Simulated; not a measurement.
Single-point calculation of AlNi

AlNi (8 atoms in the cell), computed with DFT PBEsol, scalar-relativistic, plane waves, PAW, no spin polarisation.

The structure derives from an entry of the Crystallography Open Database. It belongs to a series of runs on one base structure; here: the relaxed cell repeated 4 times. Figures and captions count atoms from 1; the log counts them from 0 in places.

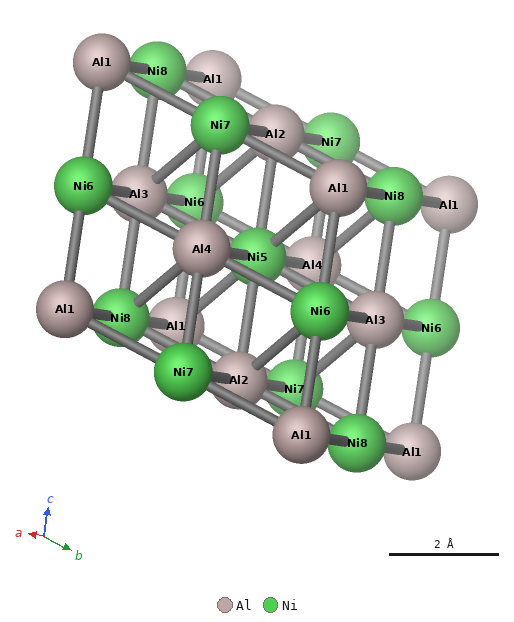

Fig. 1: The structure (ball-and-stick view of the cell of the calculation, seen at an oblique angle; atoms are numbered from 1 in the order of the input). An atom can appear more than once, as a periodic image. Near neighbours in the periodic cell (some may lie outside the picture): Al has 8 Ni at 2.48 Å; Ni has 8 Al at 2.48 Å.

**Input file**
```yaml
crystal:
  lattice:
    - [-2.8621655516, 2.8621655516, 2.8621655516]
    - [2.8621655516, -2.8621655516, 2.8621655516]
    - [2.8621655516, 2.8621655516, -2.8621655516]
  atoms:
    - { symbol: Al, position: [0.0, 0.0, 0.0] }
    - { symbol: Al, position: [0.5, 0.5, 0.0] }
    - { symbol: Al, position: [0.5, 0.0, 0.5] }
    - { symbol: Al, position: [0.0, 0.5, 0.5] }
    - { symbol: Ni, position: [0.5, 0.5, 0.5] }
    - { symbol: Ni, position: [0.0, 0.0, 0.5] }
    - { symbol: Ni, position: [0.0, 0.5, 0.0] }
    - { symbol: Ni, position: [0.5, 0.0, 0.0] }
basis:
  ecutwfc: 420
kpoints:
  mp_grid: { grid: [16, 16, 16] }
hamiltonian:
  xc: pbesol
scf:
  occupations: { method: gaussian, width: 0.15 }
output:
  forces: true
  stress: true
  eigenvalues: true
```

Hardware: 1 thread of Intel Xeon @ 2.50GHz (Skylake/Cascade Lake), 189 GiB of memory available, shared host.

Launched with:
```bash
dft run input.yaml --threads 1 --pin off --max-ram 2560MiB --backend cpu --events-out ev --progress --plain --runs-dir out
```

**What the program printed**
```
Engine: dft, x86_64-unknown-linux-gnu
Pseudopotentials: kind: paw
Pseudopotential: Al, paw, valence charge 3, recommended cutoff 420 eV (normal), Al.paw
Pseudopotential: Ni, paw, valence charge 18, recommended cutoff 420 eV (normal), Ni.paw
Functional definition: PBEsol
  exchange = pbesol_x
  correlation = pbesol_c
Crystal: 8 atoms, lattice volume = 93.787 Å³
Basis set: ecut = 420 eV, 1865 PW (Γ), exchange–correlation on 72×72×72 points (8 copies of the dense FFT grid, shifted against one another)
Bands: 51, of which v1, the nominal top of the filled ones, is band 42 counted from 1 (41 counted from 0)
Symmetry: 192 space group operations
Space group: Pm-3m (ITA 221), of the structure as read, at distance tolerance 4.5e-5 Å
k-points: 145 of 4096
Non-local potential: Al, projectors of the file, l = 0: 2, l = 1: 2, l = 2: 1
Non-local potential: Ni, projectors of the file, l = 0: 3, l = 1: 2, l = 2: 3, l = 3: 1
PAW form: soft (Blöchl's): semilocal exchange-correlation on the pseudo side does not see the compensation charge
PAW frozen core: Al, regenerated for the run's functional, and the local potential with it (the file was generated under x = pbe(κ = 0.804, μ = 0.2195149727645171), c = pbe(β = 0.06672455060314922))
PAW frozen core: Ni, regenerated for the run's functional, and the local potential with it (the file was generated under x = pbe(κ = 0.804, μ = 0.2195149727645171), c = pbe(β = 0.06672455060314922))
PAW one-centre angular grid: Al, 110 points (default); XC on 64 Gauss nodes
PAW one-centre angular grid: Ni, 590 points (default); XC on 64 Gauss nodes
Initial density: superposition of atomic densities (neutral atoms: chi_scale 0, normalization atom), corrected by the library's trained network
Initial wavefunctions: pseudopotential atomic-orbital guess
Functional: x = pbesol(κ = 0.804, μ = 0.12345679012345678), c = pbesol(β = 0.046)
SCF iter   1: F=—  HF=-25323.499831 eV  |F-HF|=—  |Δ(HF+E_count)|=         —  Δρ=1.86e-2  dr2=1.88e-1  ethr=1.77e-3  ⟨swp⟩=7.9  Hψ=30440  notcnv=0  defer=12
preconditioner: auto → Kerker (q_TF=auto, 2.679 Å⁻¹)  [metal: Δε(μ)=0.010 eV  Ē_g=6.790 eV  σ=0.150 eV  W_gap=0.04  n_scr=18 (ndim 8)  ℏωp=27.6 eV  f_vac=0.000  D(μ)=3.41/eV (n_scr^D=18)]
SCF iter   2: F=—  HF=-25323.472414 eV  |F-HF|=—  |Δ(HF+E_count)|=   2.74e-2  Δρ=4.03e-3  dr2=1.03e-2  ethr=2.24e-4  ⟨swp⟩=2.5  Hψ=13631  notcnv=0  defer=223
SCF iter   3: F=—  HF=-25323.471111 eV  |F-HF|=—  |Δ(HF+E_count)|=   1.30e-3  Δρ=1.04e-3  dr2=8.91e-4  ethr=1.22e-5  ⟨swp⟩=1.5  Hψ=7415  notcnv=0  defer=223
SCF iter   4: F=—  HF=-25323.470920 eV  |F-HF|=—  |Δ(HF+E_count)|=   1.92e-4  Δρ=1.54e-4  dr2=1.14e-5  ethr=1.06e-6  ⟨swp⟩=2.0  Hψ=10075  notcnv=0  defer=223
SCF iter   5: F=—  HF=-25323.470986 eV  |F-HF|=—  |Δ(HF+E_count)|=   6.62e-5  Δρ=3.59e-5  dr2=1.38e-6  ethr=1.35e-8  ⟨swp⟩=2.0  Hψ=11281  notcnv=0  defer=223
SCF iter   6: F=—  HF=-25323.470986 eV  |F-HF|=—  |Δ(HF+E_count)|=   4.56e-7  Δρ=1.06e-5  dr2=1.25e-7  ethr=1.65e-9  ⟨swp⟩=2.1  Hψ=8386  notcnv=0  defer=223
SCF iter   7: F=-25323.470985 eV  HF=-25323.470985 eV  |F-HF|=8.73e-11  |Δ(HF+E_count)|=   5.19e-8  Δρ=1.12e-6  dr2=5.59e-10  ethr=1.19e-10  ⟨swp⟩=8.6  Hψ=26114  notcnv=0
SCF 1 converged in 7 iterations: F = -25323.470985 eV  dr2 = 5.59e-10
  greatest PAW one-centre occupation: 1.001 electrons in one spin orbital (limit 2), on the Ni atom at site 7 (counted from 0), in its partial waves of l = 1
```

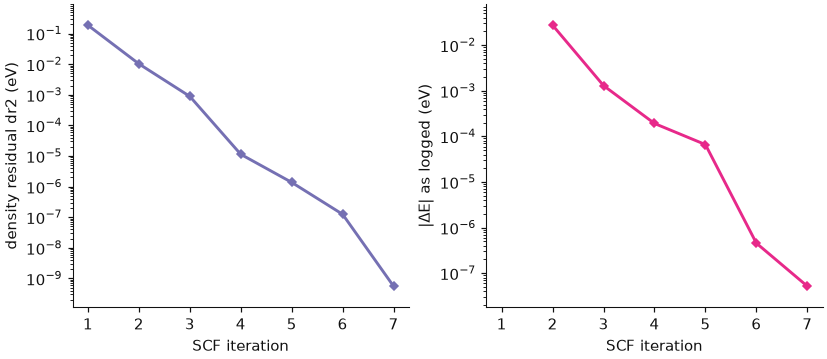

Fig. 2: Convergence of the self-consistent field: density residual dr2 and size of the energy change against the SCF iteration. The residual falls at every step.

```
SCF converged after 7 iterations
Free energy (F): -25323.470985 eV
Harris-Foulkes:  -25323.470985 eV  (|F-HF|=8.73e-11)
Internal energy: -25323.433322 eV  (E = F + TS)
E sigma→0 (E₀):  -25323.452154 eV
Entropy (-TS):   -0.037663 eV (-4.708 meV/atom)
Fermi energy:    14.189132 eV
--- Per-component energies (eV) ---
  E_band       = -1326.354956
  E_kinetic    = 1248.545778
  E_local      = -17675.183695  (includes V_loc(G=0)·N_el)
  E_nonlocal   = 2594.676262
  E_hartree    = 7600.691248
  E_xc         = -503.667482
  E_vxc        = -564.616297  (∫ρ·V_xc dr)
  E_paw        = -8211.057352  (= ΣΔE_a)
  E_vpaw       = -2131.160093  (= ΣTr[D̂ρ^β])
  E_aug_tail   = 0.001558  (compensation charges beyond the density's cutoff)
  E_ewald      = -10378.305351
  E_core_change = 0.865711  (= ΣΔE_core)
  E_smearing   = -0.037663  (= −TS)
  E_closure    = -0.000000  (closes the sum)
  Σ components = -25323.470985   (vs F -25323.470985, Δ=0.00e0)
--- Forces (eV/Å), atoms counted from 1 ---
  atom   1  Al    -0.00000000    -0.00000000    -0.00000000
  atom   2  Al     0.00000000     0.00000000     0.00000000
  atom   3  Al    -0.00000000     0.00000000     0.00000000
  atom   4  Al     0.00000000    -0.00000000     0.00000000
  atom   5  Ni     0.00000000    -0.00000000     0.00000000
  atom   6  Ni     0.00000000    -0.00000000    -0.00000000
  atom   7  Ni     0.00000000    -0.00000000     0.00000000
  atom   8  Ni     0.00000000     0.00000000    -0.00000000
  max |Σ_I F_I| component: 1.25e-28 eV/Å
--- Stress (GPa, compression-positive) ---
        0.010962       0.000000       0.000000
        0.000000       0.010962      -0.000000
       -0.000000       0.000000       0.010962
  P = ⅓ Tr σ = 0.0110 GPa (0.110 kbar)
--- Band table (eV; the first three rows and the last of 145) ---
  k-point 0: bands = ["-88.8550", "-88.8519", "-88.8519", "-88.8519", "-49.4257", "-49.4257", "-49.4257", "-49.4257", "-49.4257", "-49.4257", "-49.4029", "-49.4029", "-49.4029", "-49.3991", "-49.3991", "-49.3991", "2.8893", "8.7787", "8.7787", "8.7787", "10.7006", "10.7006", "10.7006", "10.8495", "10.8495", "11.2341", "11.2341", "11.2341", "11.2341", "11.2341", "11.2341", "12.0604", "12.0604", "12.0604", "12.0604", "12.0604", "12.0604", "12.6170", "12.6170", "12.6170", "13.1627", "13.1627", "13.1627", "15.6657", "15.6657", "15.6657", "16.7977", "16.7977", "16.7977", "19.7444", "19.7444"]
  k-point 1: bands = ["-88.8550", "-88.8519", "-88.8519", "-88.8519", "-49.4257", "-49.4257", "-49.4255", "-49.4255", "-49.4255", "-49.4255", "-49.4032", "-49.4032", "-49.4029", "-49.3993", "-49.3993", "-49.3991", "2.9258", "8.7282", "8.7656", "8.7656", "10.4816", "10.5824", "10.5824", "10.8503", "10.8556", "11.2033", "11.2033", "11.2239", "11.2768", "11.2768", "11.3837", "12.0629", "12.0659", "12.1138", "12.1138", "12.1176", "12.1176", "12.6002", "12.6074", "12.6117", "13.1824", "13.1824", "13.2005", "15.7304", "15.7304", "15.7790", "16.8422", "16.8422", "16.8860", "19.4707", "19.5887"]
  k-point 2: bands = ["-88.8549", "-88.8520", "-88.8519", "-88.8519", "-49.4258", "-49.4258", "-49.4249", "-49.4249", "-49.4247", "-49.4247", "-49.4038", "-49.4038", "-49.4028", "-49.4001", "-49.4001", "-49.3992", "3.0352", "8.5327", "8.7286", "8.7286", "10.1741", "10.3322", "10.3322", "10.8530", "10.8729", "11.1335", "11.1335", "11.1954", "11.3504", "11.3504", "11.5662", "12.0703", "12.0819", "12.2293", "12.2293", "12.2461", "12.2461", "12.5497", "12.5798", "12.5961", "13.2434", "13.2434", "13.3119", "15.9323", "15.9323", "16.0100", "16.9777", "16.9777", "17.2189", "18.8778", "19.2057"]
  k-point 144: bands = ["-88.8534", "-88.8534", "-88.8534", "-88.8503", "-49.4282", "-49.4282", "-49.4282", "-49.4236", "-49.4236", "-49.4236", "-49.4011", "-49.4011", "-49.4011", "-49.4011", "-49.4011", "-49.4011", "7.1861", "7.1861", "7.1861", "7.2632", "7.2632", "7.2632", "9.9846", "9.9846", "9.9846", "11.3439", "11.3439", "11.3439", "11.8866", "11.8866", "11.8866", "11.8866", "11.8866", "11.8866", "12.7099", "12.7099", "12.7099", "13.1936", "13.1936", "13.5414", "13.5414", "13.5414", "16.1205", "16.1205", "16.1205", "18.0720", "18.7581", "18.7581", "18.7581", "21.9516", "22.4579"]
```

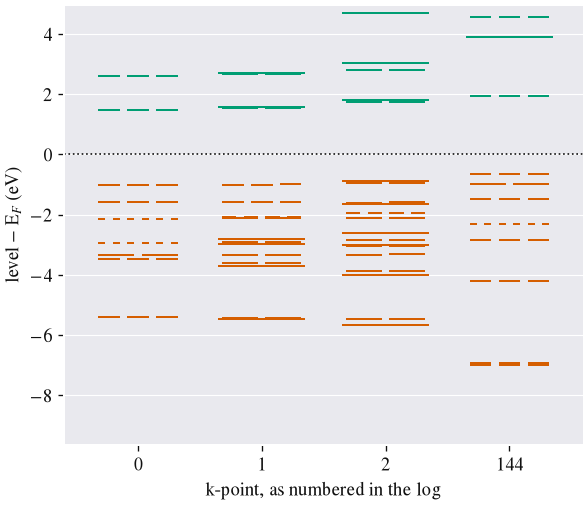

Fig. 3: Kohn–Sham levels near the Fermi level (dotted) at the few k-points that the log prints; levels within 0.02 eV of each other stand side by side. The system is metallic on the full mesh.

**Summary**

```json
{"quantity": "outcome", "value": "converged"}
{"quantity": "space group (tolerance 0.01 Å)", "value": "Pm-3m (221)"}
{"quantity": "electrons treated", "value": "84"}
{"quantity": "free energy", "value": "−25323.4710 eV"}
{"quantity": "Fermi energy", "value": "14.189 eV"}
{"quantity": "gap on the k-point mesh", "value": "none (metallic)"}
{"quantity": "pressure", "value": "0.01 GPa"}
{"quantity": "largest force (length of the vector)", "value": "under 0.001 eV/Å"}
{"quantity": "wall time", "value": "71 s"}
{"quantity": "peak memory", "value": "0.71 GiB"}
```

**Notes**

The run has no spin polarisation, so a magnetic state may lie lower.
